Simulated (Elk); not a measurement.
## FeAs (Westerveldite): which magnetic order is lowest

Aim: find out whether FeAs (Westerveldite) carries moments, and which collinear order costs least.

Main program and level: Elk 11.2.3 (patched build); PBE; all-electron APW+lo, Dirac cores, scalar-relativistic bands.

The experiments to compare with:

For FeAs, orthorhombic MnP-type (high-quality samples, literature value), “The interplay between magnetism, structure, and strong electron-phonon coupling in binary FeAs under pressure” (2010, arxiv:1012.1391) quotes earlier work: moment (Fe moment in the incommensurate spin-density-wave state) 0.5 μB [Literature value for a non-collinear incommensurate spin-density wave; moment is …].

Report form: the programs' logs are mostly left out.

The database entry behind the starting cell differs from later determinations by our own check (old inner coordinates), so it need not match the best structure at ambient conditions.

### Step 1. Set-up

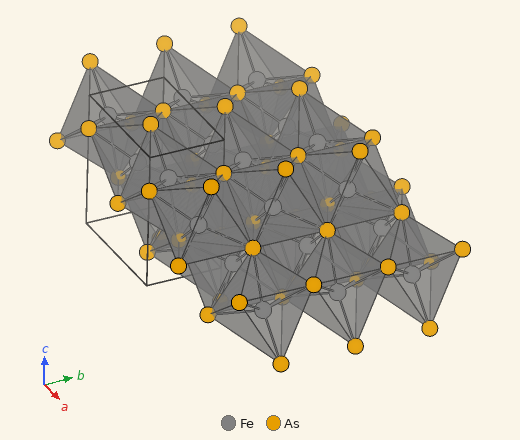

Start, viewed slightly off an axis; iron grey, arsenic orange. 2×3×1 cells are drawn. Some periodic images of atoms are drawn too.

Coordinates:

```cif
data_structure
_symmetry_space_group_name_H-M 'Pnma'
_symmetry_Int_Tables_number 62
_cell_length_a 5.4390
_cell_length_b 3.3730
_cell_length_c 6.0280
_cell_angle_alpha 90.000
_cell_angle_beta 90.000
_cell_angle_gamma 90.000
_cell_volume 110.59
loop_
_atom_site_label
_atom_site_type_symbol
_atom_site_symmetry_multiplicity
_atom_site_Wyckoff_symbol
_atom_site_fract_x
_atom_site_fract_y
_atom_site_fract_z
_atom_site_occupancy
Fe1 Fe 4 c 0.99000 0.75000 0.19000 1
As1 As 4 c 0.80000 0.75000 0.58000 1
```

### Step 2. Order 1, typed as ferro ++++

The parallel start comes first: it fits the smallest cell, keeps the most symmetry and shows whether parallel moments form.

The last three numbers of an atom's line are a seed field in its sphere. It points against the wanted moment and shrinks by the factor reducebf each loop.

Contents of elk.in:

```
tasks
  0

xctype
  20

rgkmax
  7.0

nempty
  8

swidth
  0.001837

reducebf
  0.5

epsengy
  1e-05

maxscl
  100

lmaxi
  3

spinpol
  .true.

sppath
  './'

avec
  10.27822039184 0.00000000000 0.00000000000
  0.00000000000 6.37404621836 0.00000000000
  0.00000000000 0.00000000000 11.39126907924

atoms
  2
  'Fe.in'
  4
  0.9900000000 0.7500000000 0.1900000000   0.000000 0.000000 -0.140000
  0.0100000000 0.2500000000 0.8100000000   0.000000 0.000000 -0.140000
  0.5100000000 0.2500000000 0.6900000000   0.000000 0.000000 -0.140000
  0.4900000000 0.7500000000 0.3100000000   0.000000 0.000000 -0.140000
  'As.in'
  4
  0.8000000000 0.7500000000 0.5800000000   0.000000 0.000000 0.000000
  0.2000000000 0.2500000000 0.4200000000   0.000000 0.000000 0.000000
  0.7000000000 0.2500000000 0.0800000000   0.000000 0.000000 0.000000
  0.3000000000 0.7500000000 0.9200000000   0.000000 0.000000 0.000000

ngridk
  6 10 6
```

Run with:

```sh
> OMP_NUM_THREADS=16 elk
```

The job ended after 10 min (16 threads of Arm Neoverse V2, shared host; peak memory 2.5 GiB; 2.5 h of CPU time).

Spin moment in the muffin-tin sphere by atom:

| atom | spin moment in the muffin-tin sphere (μB) |
| --- | --- |
| Fe1 | 0.755 |
| Fe2 | 0.755 |
| Fe3 | 0.755 |
| Fe4 | 0.755 |
| As5 | -0.041 |
| As6 | -0.041 |
| As7 | -0.041 |
| As8 | -0.041 |

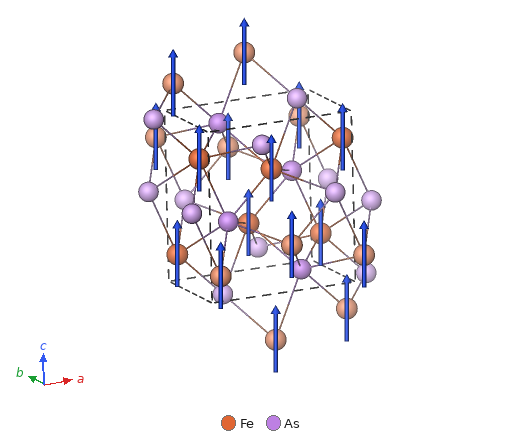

Spin moment in the muffin-tin sphere as arrows, the longest 0.755 μB. Up and down stand for the sign. Arrows give size and sign along the axis of quantisation, drawn up and down the page. Some periodic images of atoms are drawn too.

Numbers from this step:

* density of states at the Fermi level: 7.555 states/eV/cell
* moment between the spheres: -0.06421 μB
* magnetization: 2.789 μB
* final state: ferromagnetic

After 23 cycles the largest moment stands at 0.755 μB.

### Step 3. Order 2, typed as antiferro +--+

Reversing part of the moments tests the sign of the couplings between them.

Changes to elk.in since step 2:

```diff
@@ -43,4 +43,4 @@
   0.9900000000 0.7500000000 0.1900000000   0.000000 0.000000 -0.140000
-  0.0100000000 0.2500000000 0.8100000000   0.000000 0.000000 -0.140000
-  0.5100000000 0.2500000000 0.6900000000   0.000000 0.000000 -0.140000
+  0.0100000000 0.2500000000 0.8100000000   0.000000 0.000000 0.140000
+  0.5100000000 0.2500000000 0.6900000000   0.000000 0.000000 0.140000
   0.4900000000 0.7500000000 0.3100000000   0.000000 0.000000 -0.140000
```

Run with:

```sh
> OMP_NUM_THREADS=16 elk
```

It took 9.4 min on 16 threads; peak memory 2.5 GiB.

Spin moment in the muffin-tin sphere by atom:

| atom | spin moment in the muffin-tin sphere (μB) |
| --- | --- |
| Fe1 | 1.08 |
| Fe2 | -1.08 |
| Fe3 | -1.08 |
| Fe4 | 1.08 |
| As5 | 0.00 |
| As6 | 0.00 |
| As7 | 0.00 |
| As8 | 0.00 |

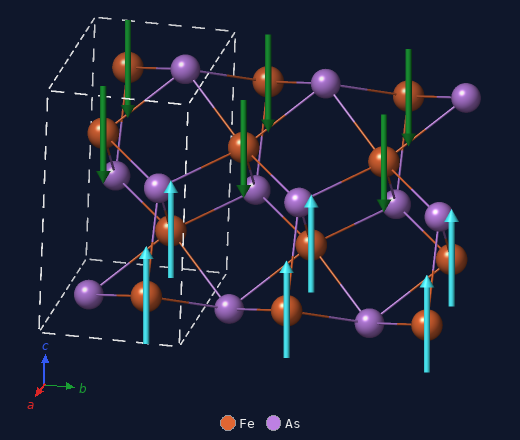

Spin moment in the muffin-tin sphere as arrows, the longest 1.08 μB. Up and down stand for the sign. Arrows give size and sign along the axis of quantisation, drawn up and down the page. The two directions have two colours. 1×3×1 cells are drawn.

Numbers from this step:

| Property | Result |
| --- | --- |
| density of states at the Fermi level | 3.457 states/eV/cell |
| moment between the spheres | 0 μB |
| magnetization | 0 μB |
| final state | antiferromagnetic |

It lies 23.2 meV a seeded atom under the first start, and its largest moment is 1.08 μB against 0.755 μB.

### Step 4. Order 3, typed as no spin polarisation

A run without seeds gives the energy of the state without moments.

Changes to elk.in since step 3:

```diff
@@ -15,5 +15,2 @@
 
-reducebf
-  0.5
-
 epsengy
@@ -26,5 +23,2 @@
   3
-
-spinpol
-  .true.
 
@@ -42,6 +36,6 @@
   4
-  0.9900000000 0.7500000000 0.1900000000   0.000000 0.000000 -0.140000
-  0.0100000000 0.2500000000 0.8100000000   0.000000 0.000000 0.140000
-  0.5100000000 0.2500000000 0.6900000000   0.000000 0.000000 0.140000
-  0.4900000000 0.7500000000 0.3100000000   0.000000 0.000000 -0.140000
+  0.9900000000 0.7500000000 0.1900000000   0.000000 0.000000 0.000000
+  0.0100000000 0.2500000000 0.8100000000   0.000000 0.000000 0.000000
+  0.5100000000 0.2500000000 0.6900000000   0.000000 0.000000 0.000000
+  0.4900000000 0.7500000000 0.3100000000   0.000000 0.000000 0.000000
   'As.in'
```

Run with:

```sh
> OMP_NUM_THREADS=16 elk
```

It took 49 s on 16 threads; peak memory 0.82 GiB.

Read from the output:

```yaml
density_of_states_at_the_fermi_level: 12.58 states/eV/cell
final_state: non-magnetic (no spin polarisation)
```

It lies 44.2 meV a seeded atom over the first start.

### Step 5. Ranking

These are free energies at a smearing of 0.05 eV, so its entropy term is in the differences. They are divided by the number of seeded atoms, so that cells of unlike size compare.

Orders:

| start | final state | typed order kept | energy over the lowest (meV a seeded atom) | largest sphere moment (μB) | net moment (μB a primitive cell) | DOS at the Fermi level (states/eV a primitive cell) | mesh matched | CPU time (s) |
| --- | --- | --- | --- | --- | --- | --- | --- | --- |
| ferro ++++ | ferromagnetic | yes | 23.17 | 0.7545 | 2.789 | 7.555 | yes | 9079 |
| antiferro +--+ | antiferromagnetic | yes | 0 | 1.08 | 0 | 3.457 | yes | 8624 |
| no spin polarisation | non-magnetic | - | 67.32 | 0 | 0 | 12.58 | yes | 761 |

### Step 6. Outcome

```yaml
lowest_state_found: antiferromagnetic (typed antiferro +--+)
largest_site_moment: 1.08 μB
next_state: ferromagnetic, 23.2 meV a seeded atom higher
energy_gained_by_spin_polarisation: 67.3 meV a seeded atom
```

In words: The lowest state found is antiferromagnetic, reached from the start antiferro +--+, with moments up to 1.08 μB. The next state costs 23 meV a seeded atom. Only 3 starts are shown; other collinear patterns, canted and longer-period orders are not. Computed site moments are spin alone, inside the muffin-tin sphere; measured ones also hold the orbital part and what lies outside the sphere, and fluctuations can lower them.

Comparison with the measured values:

| quantity | measured | PBE |
| --- | --- | --- |
| moment (Fe) (μB) | 0.5 | 1.08 (+116.0 %) |

Measured values from arxiv:1012.1391 (2010).

Verdict: The moment is off by +116.0 %. No cell relaxation is part of this session.

[Logs and program files are shortened in this print: banners, set-up blocks, solver, clock and traceback lines can be left out without a mark of their own.]

[Logs are printed without paths, hosts, clocks, repeated set-up lines and the standing remarks that a program may print on its own settings, such as how far it seeks lower states.]

[Hosts, paths, dates, database ids (printed as entryN), source tags and the programs' standing remarks are cut or masked in the printed files.]

[Where a cell is said to come from a database of computed structures, the database is the Materials Project.]
